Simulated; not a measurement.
## Bands by layer and vacuum level of the (100) face of rock-salt GeSe (8-atom slab)

Wanted: the bands by layer, the work function or ionisation potential, and valence spectra of the (100) face of rock-salt GeSe (8-atom slab).

Program: an electronic-structure code. Level of theory: DFT, PBEsol, plane-wave PAW, default files, scalar-relativistic. Results are calculated unless marked as measured.

**1. Set-up**

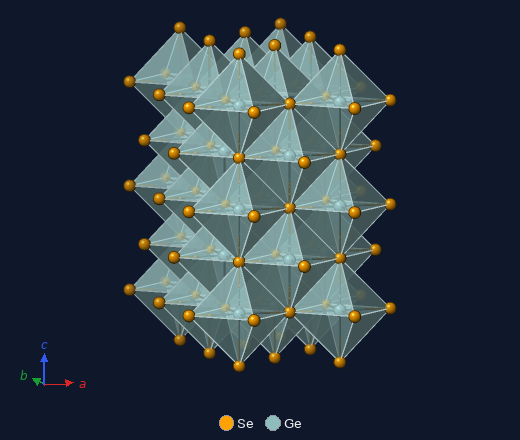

The starting structure, seen slightly off an axis (selenium orange, germanium teal). 1×2×2 cells are drawn. This picture shows the conventional cell, with its axes. Some periodic images of atoms are drawn too.

**2. The crystal that the slab is cut from**

The crystal itself, as given and without relaxation, is the reference for what the surface changes.

Input file input.yaml:

```yaml
crystal:
  lattice:
    - [0.0, 2.8084536552, 2.8084536552]
    - [2.8084536552, 0.0, 2.8084536552]
    - [2.8084536552, 2.8084536552, 0.0]
  atoms:
    - { symbol: Se, position: [0.5, 0.5, 0.5] }
    - { symbol: Ge, position: [0.0, 0.0, 0.0] }
kpoints:
  mp_grid: { grid: [8, 8, 8] }
scf:
  occupations: { method: fermi_dirac, width: 0.05 }
  n_extra_bands: 4
hamiltonian:
  xc: pbesol
  pseudopotentials: { kind: paw }
output:
  forces: true
  stress: true
```

Started as:

```sh
dft run input.yaml --threads 4 --pin off --max-ram 14336MiB --backend cpu --events-out ev --progress --plain --runs-dir out
```

Numbers of over 12 decimals in the logs are rounded to 6 here.

Log:

```text
scf.n_extra_bands = 4 over 15 filled bands (N_el = 30.0): the run solves 19 bands
Engine: dft, aarch64-unknown-linux-gnu
Pseudopotentials: kind: paw
Pseudopotential: Se, paw, valence charge 16, recommended cutoff 420 eV (normal), Se.paw
Pseudopotential: Ge, paw, valence charge 14, recommended cutoff 420 eV (normal), Ge.paw
Functional definition: PBEsol
  exchange = pbesol_x
  correlation = pbesol_c
Crystal: 2 atoms, lattice volume = 44.303 Å³
Basis set: ecut = 420 eV, 893 PW (Γ), exchange–correlation on 54×54×54 points (8 copies of the dense FFT grid, shifted against one another)
Bands: 19, of which v1, the nominal top of the filled ones, is band 15 counted from 1 (14 counted from 0)
Symmetry: 48 space group operations
Space group: Fm-3m (ITA 225), of the structure as read, at distance tolerance 3.5e-5 Å
k-points: 29 of 512
Non-local potential: Se, projectors of the file, l = 0: 2, l = 1: 2, l = 2: 3, l = 3: 1
Non-local potential: Ge, projectors of the file, l = 0: 2, l = 1: 2, l = 2: 3, l = 3: 1
PAW form: soft (Blöchl's): semilocal exchange-correlation on the pseudo side does not see the compensation charge
PAW frozen core: Se, regenerated for the run's functional, and the local potential with it (the file was generated under x = pbe(κ = 0.804, μ = 0.219515), c = pbe(β = 0.066725))
PAW frozen core: Ge, regenerated for the run's functional, and the local potential with it (the file was generated under x = pbe(κ = 0.804, μ = 0.219515), c = pbe(β = 0.066725))
PAW one-centre angular grid: Se, 590 points (default); XC on 64 Gauss nodes
PAW one-centre angular grid: Ge, 590 points (default); XC on 64 Gauss nodes
Initial density: superposition of atomic densities (neutral atoms: chi_scale 0, normalization atom), corrected by the library's trained network
Initial wavefunctions: pseudopotential atomic-orbital guess
Functional: x = pbesol(κ = 0.804, μ = 0.123457), c = pbesol(β = 0.046)
SCF iter   1: F=—  HF=-9678.179565 eV  |F-HF|=—  |Δ(HF+E_count)|=         —  Δρ=1.40e-3  dr2=6.55e-4  ethr=1.77e-3  ⟨swp⟩=5.7  Hψ=2478  notcnv=0
preconditioner: auto → none  [insulator: Δε(μ)=0.204 eV  Ē_g=19.499 eV  σ=0.050 eV  W_gap=0.77  n_scr=14 (ndim 8)  ℏωp=24.9 eV  f_vac=0.007  D(μ)=0.06/eV (n_scr^D=0)  ε∞_Penn≈2.6]
SCF iter   2: F=—  HF=-9678.178756 eV  |F-HF|=—  |Δ(HF+E_count)|=   8.09e-4  Δρ=6.72e-4  dr2=1.29e-4  ethr=2.18e-6  ⟨swp⟩=2.1  Hψ=1224  notcnv=0
SCF iter   3: F=—  HF=-9678.178802 eV  |F-HF|=—  |Δ(HF+E_count)|=   4.62e-5  Δρ=1.52e-4  dr2=5.99e-6  ethr=4.30e-7  ⟨swp⟩=2.0  Hψ=986  notcnv=0
SCF iter   4: F=—  HF=-9678.178817 eV  |F-HF|=—  |Δ(HF+E_count)|=   1.51e-5  Δρ=1.52e-4  dr2=5.88e-6  ethr=2.00e-8  ⟨swp⟩=2.0  Hψ=987  notcnv=0
SCF iter   5: F=—  HF=-9678.178809 eV  |F-HF|=—  |Δ(HF+E_count)|=   8.85e-6  Δρ=2.70e-5  dr2=1.99e-7  ethr=1.96e-8  ⟨swp⟩=2.0  Hψ=986  notcnv=0
SCF iter   6: F=-9678.178808 eV  HF=-9678.178808 eV  |F-HF|=2.13e-8  |Δ(HF+E_count)|=   3.01e-7  Δρ=6.26e-6  dr2=7.89e-9  ethr=3.33e-10  ⟨swp⟩=4.0  Hψ=1960  notcnv=0
SCF 1 converged in 6 iterations: F = -9678.178808 eV  dr2 = 7.89e-9
  greatest PAW one-centre occupation: 1.000 electrons in one spin orbital (limit 2), on the Se atom at site 0 (counted from 0), in its partial waves of l = 2
SCF converged after 6 iterations
Free energy (F): -9678.178808 eV
Harris-Foulkes:  -9678.178808 eV  (|F-HF|=2.13e-8)
Internal energy: -9678.178221 eV  (E = F + TS)
E sigma→0 (E₀):  -9678.178515 eV
Entropy (-TS):   -0.000587 eV (-0.293 meV/atom)
Fermi energy:    9.601071 eV
--- Per-component energies (eV) ---
  E_band       = -508.460368
  E_kinetic    = 227.233532
  E_local      = -4545.919692  (includes V_loc(G=0)·N_el)
  E_nonlocal   = -177.403646
  E_hartree    = 2117.504358
  E_xc         = -177.990076
  E_vxc        = -162.202416  (∫ρ·V_xc dr)
  E_paw        = -3841.373299  (= ΣΔE_a)
  E_vpaw       = -85.183575  (= ΣTr[D̂ρ^β])
  E_aug_tail   = -0.000210  (compensation charges beyond the density's cutoff)
  E_ewald      = -3282.155575
  E_core_change = 1.926387  (= ΣΔE_core)
  E_smearing   = -0.000587  (= −TS)
  E_closure    = -0.000000  (closes the sum)
  Σ components = -9678.178808   (vs F -9678.178808, Δ=0.00e0)
--- Forces (eV/Å), atoms counted from 1 ---
  atom   1  Se     0.00000000     0.00000000     0.00000000
  atom   2  Ge    -0.00000000     0.00000000    -0.00000000
  max |Σ_I F_I| component: 1.92e-29 eV/Å
--- Stress (GPa, compression-positive) ---
       -1.883575      -0.000000      -0.000000
       -0.000000      -1.883575      -0.000000
       -0.000000      -0.000000      -1.883575
  P = ⅓ Tr σ = -1.8836 GPa (-18.836 kbar)
```

Elapsed: 0.62 s, on 4 threads of Arm Neoverse V1, shared host; peak memory 0.33 GiB; 1.8 s of CPU time.

Reading the cycles: dr2 is the Hartree energy of the density residual (eV), the measure of convergence; HF is the Harris–Foulkes estimate of the energy, which meets the free energy F at convergence.

This step gave:

- free energy: -9678.1788 eV
- energy at zero smearing: -9678.1785 eV
- smearing term TS: 5.87e-4 eV
- Fermi energy: 9.601 eV
- gap by band count: 0.1992 eV
- symmetry operations: 48
- pressure: -1.884 GPa

At -1.9 GPa the cell is away from the equilibrium volume of this level: left free, it would shrink.

**3. Relaxing the atoms**

System of this step: GeSe. The cell holds 8 atoms: 4 Ge and 4 Se. Cell: a = 3.972 Å, b = 5.617 Å, c = 24.425 Å, α = 90.0°, β = 90.0°, γ = 135.0°. It derives from GeSe. How the cell was made: stoichiometric; both faces alike. Regions: L1, 2 atoms (1 Ge and 1 Se); L2, 2 atoms (1 Ge and 1 Se); L3, 2 atoms (1 Ge and 1 Se); rest, 2 atoms (1 Ge and 1 Se). Vacuum lies along c.

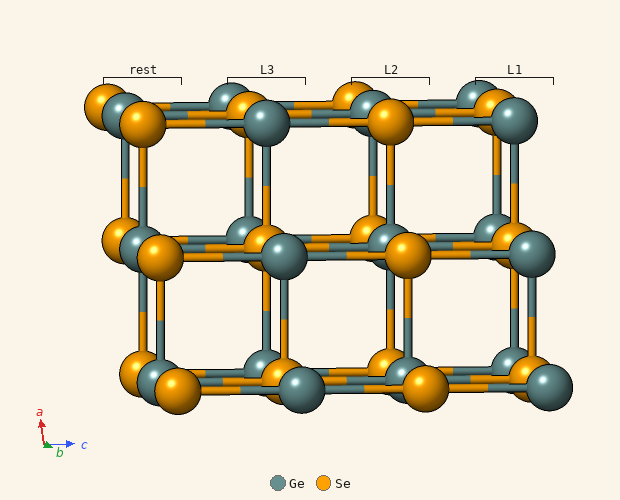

The cell of this step (germanium teal, selenium orange). 2×1×1 cells are drawn. Some periodic images of atoms are drawn too.

The cut or typed positions aren't at rest, and spectra shift with geometry, so the relaxation comes first. 4 atoms are held to stand for the bulk.

Input file input.yaml:

```yaml
crystal:
  lattice:
    - [3.9717532485, 0.0, 0.0]
    - [-3.9717532485, 3.9717532485, 0.0]
    - [0.0, 0.0, 24.4253609656]
  atoms:
    - { symbol: Ge, position: [1.0, 1.0, 0.672471575] }
    - { symbol: Se, position: [1.0, 0.5, 0.672471575] }
    - { symbol: Ge, position: [1.0, 0.5, 0.557490525] }
    - { symbol: Se, position: [1.0, 1.0, 0.557490525] }
    - { symbol: Ge, position: [1.0, 1.0, 0.442509475] }
    - { symbol: Se, position: [1.0, 0.5, 0.442509475] }
    - { symbol: Ge, position: [1.0, 0.5, 0.327528425] }
    - { symbol: Se, position: [1.0, 1.0, 0.327528425] }
kpoints:
  mp_grid: { grid: [10, 10, 1] }
scf:
  occupations: { method: fermi_dirac, width: 0.05 }
  n_extra_bands: 8
hamiltonian:
  xc: pbesol
  pseudopotentials: { kind: paw }
output:
  forces: true
  write_potential: true
  volumetric_format: []
relax:
  f_tol: 0.03
  max_steps: 45
  constraints: [{ sites: [2, 3, 4, 5] }]
```

Log:

```text
[...]
Crystal: 8 atoms, lattice volume = 385.306 Å³
Basis set: ecut = 420 eV, 7545 PW (Γ), exchange–correlation on 54×80×360 points (8 copies of the dense FFT grid, shifted against one another)
Bands: 68, of which v1, the nominal top of the filled ones, is band 60 counted from 1 (59 counted from 0)
Symmetry: 16 space group operations
[...]
k-points: 21 of 100
[...]
SCF iter   1: F=—  HF=-38711.954692 eV  |F-HF|=—  |Δ(HF+E_count)|=         —  Δρ=1.57e-3  dr2=3.07e-2  ethr=1.77e-3  ⟨swp⟩=8.3  Hψ=5339  notcnv=0  defer=2
[...]
SCF iter   6: F=-38711.946215 eV  HF=-38711.946212 eV  |F-HF|=2.14e-6  |Δ(HF+E_count)|=   4.40e-5  Δρ=2.22e-5  dr2=4.60e-6  ethr=1.87e-8  ⟨swp⟩=11.0  Hψ=12441  notcnv=0
SCF 1 converged in 6 iterations: F = -38711.946215 eV  dr2 = 4.60e-6
[...]
relax step   1: F+E_penalty+E_count = -38711.94621454 eV  Δ(F+E_penalty+E_count) = +0.000e0 eV  max|allowed force component| = 6.685e-1 eV/Å  Δτ_max = 0.0000 Å  (6 SCF iters, dr2 threshold 2.25e-5 eV, accepted)
[...]
iter 1 solved again at ethr=4.77e-5 eV; its pass at ethr=3.10e-3 eV (dr2=5.72e-2 eV) is discarded
[...]
SCF iter   6: F=-38712.181423 eV  HF=-38712.181422 eV  |F-HF|=5.71e-7  |Δ(HF+E_count)|=   3.29e-5  Δρ=2.77e-5  dr2=5.42e-6  ethr=2.33e-8  ⟨swp⟩=11.0  Hψ=12951  notcnv=0
SCF 2 converged in 6 iterations: F = -38712.181423 eV  dr2 = 5.42e-6
relax step   2: F+E_penalty+E_count = -38712.18142267 eV  Δ(F+E_penalty+E_count) = -2.352e-1 eV  max|allowed force component| = 2.001e-1 eV/Å  Δτ_max = 0.1960 Å  (6 SCF iters, dr2 threshold 2.79e-5 eV, accepted)
SCF iter   1: F=—  HF=-38712.206176 eV  |F-HF|=—  |Δ(HF+E_count)|=         —  Δρ=2.31e-3  dr2=3.49e-2  ethr=1.67e-4  ⟨swp⟩=5.0  Hψ=3138  notcnv=0  defer=36
[...]
SCF iter   6: F=-38712.200738 eV  HF=-38712.200738 eV  |F-HF|=1.56e-8  |Δ(HF+E_count)|=   1.11e-6  Δρ=1.64e-5  dr2=1.60e-6  ethr=2.09e-9  ⟨swp⟩=10.6  Hψ=12581  notcnv=0
SCF 3 converged in 6 iterations: F = -38712.200738 eV  dr2 = 1.60e-6
relax step   3: F+E_penalty+E_count = -38712.20073832 eV  Δ(F+E_penalty+E_count) = -1.932e-2 eV  max|allowed force component| = 1.589e-1 eV/Å  Δτ_max = 0.1075 Å  (6 SCF iters, dr2 threshold 2.50e-6 eV, accepted)
[...]
relax step   4: F+E_penalty+E_count = -38712.20778260 eV  Δ(F+E_penalty+E_count) = -7.044e-3 eV  max|allowed force component| = 1.954e-3 eV/Å  Δτ_max = 0.0380 Å  (5 SCF iters, dr2 threshold 2.26e-6 eV, accepted)
[...]
SCF iter   4: F=-38712.207783 eV  HF=-38712.207783 eV  |F-HF|=2.60e-8  |Δ(HF+E_count)|=   6.45e-8  Δρ=1.82e-6  dr2=4.02e-8  ethr=8.33e-11  ⟨swp⟩=8.0  Hψ=9559  notcnv=0
SCF 5 converged in 4 iterations: F = -38712.207783 eV  dr2 = 4.02e-8
relax step   5: F+E_penalty+E_count = -38712.20778302 eV  Δ(F+E_penalty+E_count) = -4.177e-7 eV  max|allowed force component| = 1.749e-3 eV/Å  Δτ_max = 0.0000 Å  (4 SCF iters, accepted)
NSCF: frozen V_eff on 21 k-points
the band table was solved once a step of the walk had ended and its energy, with any forces and stress, was formed, with the checks that follow a solve (6301 applications of the Hamiltonian). They found nothing against the state; the energy, forces and stress were not computed again (output.eigenvalues in the input reference)
SCF converged after 4 iterations
Free energy (F): -38712.207783 eV
[...]
Internal energy: -38712.207736 eV  (E = F + TS)
E sigma→0 (E₀):  -38712.207759 eV
Entropy (-TS):   -0.000047 eV (-0.006 meV/atom)
Fermi energy:    2.139626 eV
[...]
--- Forces (eV/Å), atoms counted from 1 ---
  atom   1  Ge     0.00000000    -0.00000000    -0.00039946
  atom   2  Se     0.00000000     0.00000000     0.00174902
  atom   3  Ge     0.00000000     0.00000000     0.58486834
  atom   4  Se     0.00000000     0.00000000     0.03591033
  atom   5  Ge     0.00000000     0.00000000    -0.58486834
  atom   6  Se     0.00000000     0.00000000    -0.03591033
  atom   7  Ge     0.00000000    -0.00000000     0.00039946
  atom   8  Se     0.00000000     0.00000000    -0.00174902
  max |Σ_I F_I| component: 3.04e-18 eV/Å
--- Band table (eV; the first three rows and the last of 21) ---
  k-point 0: bands = [... 56 lower, -0.2725, -0.2725, 0.2838, 0.9753, 3.2777, 4.4508, 4.7613, 5.3858, ... 4 higher]
  k-point 1: bands = [... 56 lower, -0.2055, 0.0003, 0.2497, 1.0398, 3.1710, 4.4974, 5.0687, 5.4624, ... 4 higher]
  k-point 2: bands = [... 56 lower, -0.0250, 0.4542, 0.5544, 1.2089, 2.9322, 4.3933, 4.4171, 4.5939, ... 4 higher]
  k-point 20: bands = [... 56 lower, -1.5073, -1.5073, 0.3957, 0.3957, 4.2755, 4.2755, 5.2721, 5.2721, ... 4 higher]
--- Relaxed structure (5 steps of the walk, 5 accepted, 0 SCFs on fresh bases) ---
  F+E_penalty+E_count = -38712.20778302 eV   max|allowed force component| = 1.749e-3 eV/Å
  atoms:
    - { symbol: Ge, position: [1.0, 1.0, 0.662099] }
    - { symbol: Se, position: [1.0, 0.5, 0.665391] }
    - { symbol: Ge, position: [1.0, 0.5, 0.557490525] }
    - { symbol: Se, position: [1.0, 1.0, 0.557490525] }
    - { symbol: Ge, position: [1.0, 1.0, 0.442509475] }
    - { symbol: Se, position: [1.0, 0.5, 0.442509475] }
    - { symbol: Ge, position: [1.0, 0.5, 0.337901] }
    - { symbol: Se, position: [1.0, 1.0, 0.334609] }
```

The job ended after 41 s (4 threads; peak memory 1.2 GiB; 2.6 min of CPU time).

Relaxation path:

| step | energy less that of the first step (eV) | largest force component (eV/Å) |
| --- | --- | --- |
| 1 | 0.0000 | 0.6685 |
| 2 | -0.2352 | 0.2001 |
| 3 | -0.2545 | 0.1589 |
| 4 | -0.2616 | 0.0020 |
| 5 | -0.2616 | 0.0017 |

Forces are held to the 16 operations that the run works with; a distortion that breaks them can't arise in this run.

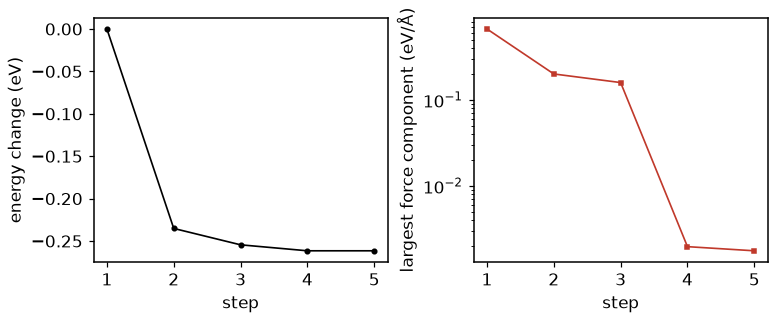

Energy and largest force along the relaxation.

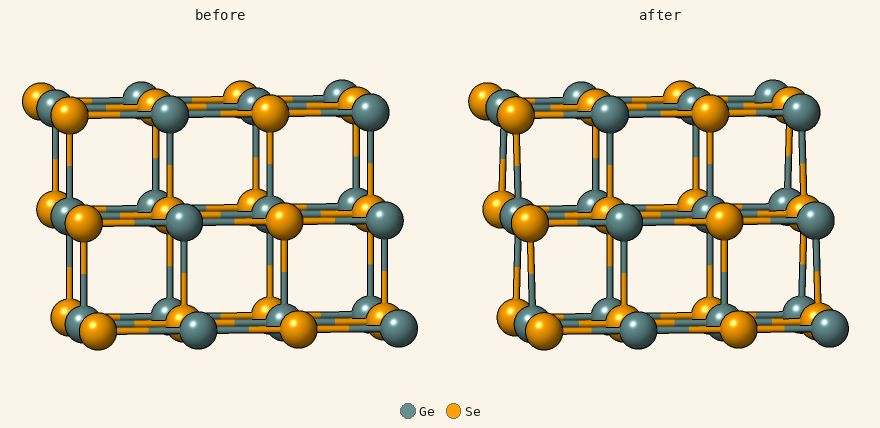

The structure before and after the relaxation, drawn at the same scale.

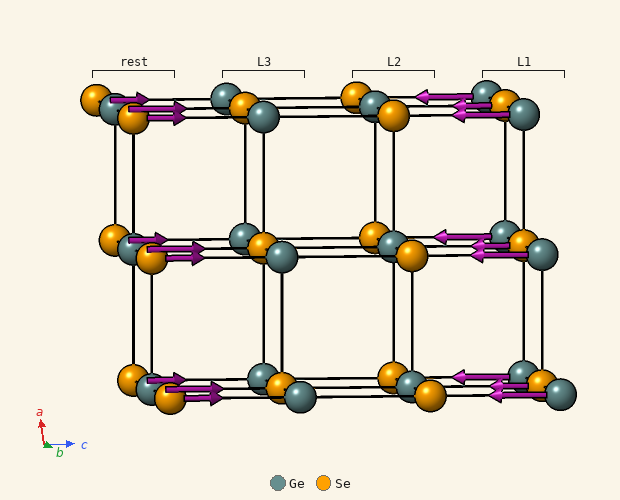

Displacements in the relaxation, exaggerated; the longest in the cell stands for 0.25 Å. 2×1×1 cells are drawn. Some periodic images of atoms are drawn too.

The atoms that moved most (Å):

| atom | dx | dy | dz | length |
| --- | --- | --- | --- | --- |
| Ge7 | 0.000 | 0.000 | 0.253 | 0.253 |
| Ge1 | 0.000 | 0.000 | -0.253 | 0.253 |
| Se2 | 0.000 | 0.000 | -0.173 | 0.173 |
| Se8 | 0.000 | 0.000 | 0.173 | 0.173 |

This step gave:

* free energy: -38712.2078 eV
* Fermi energy: 2.140 eV
* symmetry operations: 16
* gap on the k-mesh: 0.8063 eV
* ionisation potential, upper face: 4.599 eV
* upper vacuum level less the lowest empty level (Kohn–Sham affinity): 3.793 eV
* ionisation potential, lower face: 4.599 eV

The relaxation ends 33 meV an atom lower, with a largest force component of 0.0017 eV/Å on the free atoms.

**4. Layer-resolved bands, DOS and potential**

The main run: bands along the zone's path, each state's share in the top and middle regions, the DOS and the planar potential.

Input file input.yaml:

```yaml
crystal:
  lattice:
    - [3.9717532485, 0.0, 0.0]
    - [-3.9717532485, 3.9717532485, 0.0]
    - [0.0, 0.0, 24.4253609656]
  atoms:
    - { symbol: Ge, position: [1.0, 1.0, 0.6620994861] }
    - { symbol: Se, position: [1.0, 0.5, 0.6653913534] }
    - { symbol: Ge, position: [1.0, 0.5, 0.557490525] }
    - { symbol: Se, position: [1.0, 1.0, 0.557490525] }
    - { symbol: Ge, position: [1.0, 1.0, 0.442509475] }
    - { symbol: Se, position: [1.0, 0.5, 0.442509475] }
    - { symbol: Ge, position: [1.0, 0.5, 0.3379005139] }
    - { symbol: Se, position: [1.0, 1.0, 0.3346086466] }
kpoints:
  mp_grid: { grid: [14, 14, 1] }
scf:
  occupations: { method: fermi_dirac, width: 0.05 }
  n_extra_bands: 11
hamiltonian:
  xc: pbesol
  pseudopotentials: { kind: paw }
output:
  forces: true
  write_potential: true
  volumetric_format: []
  dos:
    projected: true
    de: 0.05
    e_range: [-30, 12]
    method: { smearing: { sigma: 0.15, scheme: gaussian } }
  eigenstates:
    kpoints:
      - [0.5, 0.0, 0.0]
      - [0.45833333, 0.0, 0.0]
      - [0.41666667, 0.0, 0.0]
      - [0.375, 0.0, 0.0]
      - [0.33333333, 0.0, 0.0]
      - [0.29166667, 0.0, 0.0]
      # [... 29 more points ...]
      - [0.05555556, 0.05555556, 0.0]
      - [0.02777778, 0.02777778, 0.0]
    e_range: [-8.0, 4.0]
    unfold:
      supercell_matrix: [[1, 0, 0], [0, 1, 0], [0, 0, 1]]
      layers:
        axis: 3
        edges: [0.173597, 0.390205, 0.444403, 0.555597, 0.609794, 0.829155]
```

Log:

```text
[...]
Crystal: 8 atoms, lattice volume = 385.306 Å³
Basis set: ecut = 420 eV, 7545 PW (Γ), exchange–correlation on 54×80×360 points (8 copies of the dense FFT grid, shifted against one another)
Bands: 71, of which v1, the nominal top of the filled ones, is band 60 counted from 1 (59 counted from 0)
Symmetry: 16 space group operations
[...]
k-points: 36 of 196
[...]
SCF iter   1: F=—  HF=-38712.214929 eV  |F-HF|=—  |Δ(HF+E_count)|=         —  Δρ=1.55e-3  dr2=2.08e-2  ethr=1.77e-3  ⟨swp⟩=8.1  Hψ=9919  notcnv=0  defer=16
[...]
SCF iter   9: F=-38712.206541 eV  HF=-38712.206541 eV  |F-HF|=4.77e-9  |Δ(HF+E_count)|=   7.76e-9  Δρ=1.21e-6  dr2=6.80e-9  ethr=8.33e-11  ⟨swp⟩=16.0  Hψ=19012  notcnv=0
SCF 1 converged in 9 iterations: F = -38712.206541 eV  dr2 = 6.80e-9
[...]
SCF converged after 9 iterations
Free energy (F): -38712.206541 eV
[...]
Internal energy: -38712.206352 eV  (E = F + TS)
E sigma→0 (E₀):  -38712.206446 eV
Entropy (-TS):   -0.000189 eV (-0.024 meV/atom)
Fermi energy:    2.127712 eV
[...]
--- Forces (eV/Å), atoms counted from 1 ---
  atom   1  Ge     0.00000000     0.00000000     0.00284983
  atom   2  Se     0.00000000     0.00000000    -0.00222766
  atom   3  Ge     0.00000000     0.00000000     0.59090375
  atom   4  Se     0.00000000     0.00000000     0.03858912
  atom   5  Ge     0.00000000     0.00000000    -0.59090375
  atom   6  Se     0.00000000     0.00000000    -0.03858912
  atom   7  Ge     0.00000000     0.00000000    -0.00284983
  atom   8  Se     0.00000000     0.00000000     0.00222766
  max |Σ_I F_I| component: 9.15e-17 eV/Å
--- Band table (eV; the first three rows and the last of 36) ---
  k-point 0: bands = [... 56 lower, -0.2722, -0.2722, 0.2839, 0.9756, 3.2777, 4.4510, 4.7616, 5.3859, ... 7 higher]
  k-point 1: bands = [... 56 lower, -0.2376, -0.1247, 0.2611, 1.0091, 3.2218, 4.4744, 4.9246, 5.5212, ... 7 higher]
  k-point 2: bands = [... 56 lower, -0.1387, 0.2280, 0.2717, 1.1021, 3.0735, 4.5488, 5.0385, 5.0390, ... 7 higher]
  k-point 35: bands = [... 56 lower, -1.5072, -1.5072, 0.3959, 0.3959, 4.2756, 4.2756, 5.2722, 5.2722, ... 7 higher]
```

It took 40 s on 4 threads; peak memory 1.4 GiB.

This step gave:

```yaml
free_energy: -38712.2065 eV
energy_at_zero_smearing: -38712.2064 eV
fermi_energy: 2.128 eV
gap_on_the_k_mesh: 0.4990 eV
zero_of_energy: valence-band maximum
share_of_occupied_states_in_no_projected_shell: 0.0032 of the occupied states in the window
ionisation_potential_upper_face: 4.455 eV
upper_vacuum_level_less_the_lowest_empty_level_kohn_sham_affinity: 3.979 eV
ionisation_potential_lower_face: 4.455 eV
gap_on_the_path: 0.476 eV
```

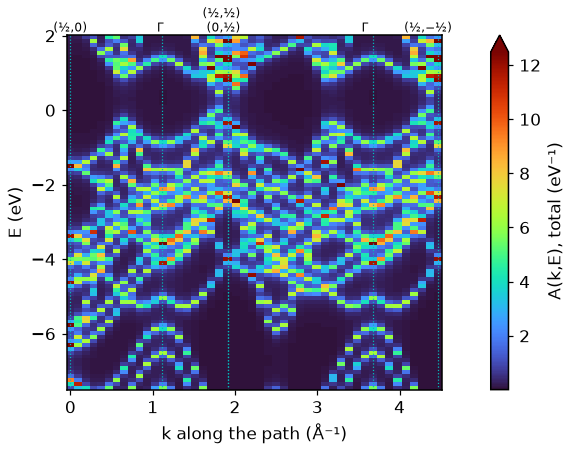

A(k,E), total over k along the path and E. Zero: valence-band maximum.

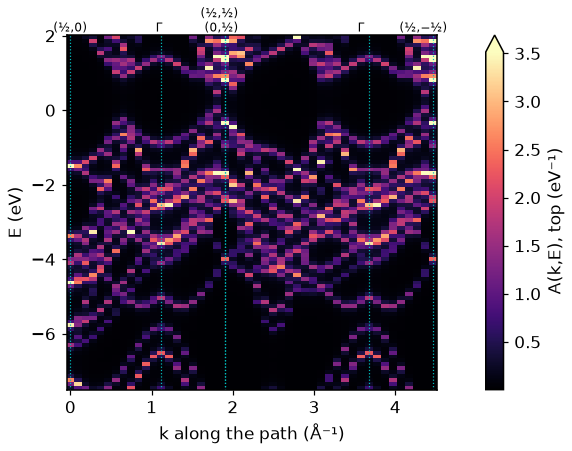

A(k,E), top over k along the path and E. Zero: valence-band maximum.

[end of part 1 of 3]

[Logs are printed without paths, hosts, clocks, repeated set-up lines and the standing remarks that a program may print on its own settings, such as how far it seeks lower states.]

[Hosts, paths, dates, database ids (printed as entryN), source tags and the programs' standing remarks are cut or masked in the printed files.]

[Maps of the electrostatic potential energy from the program leave out the sawtooth potential of an applied field or a dipole correction, so their vacuum need not be flat; work functions include it.]
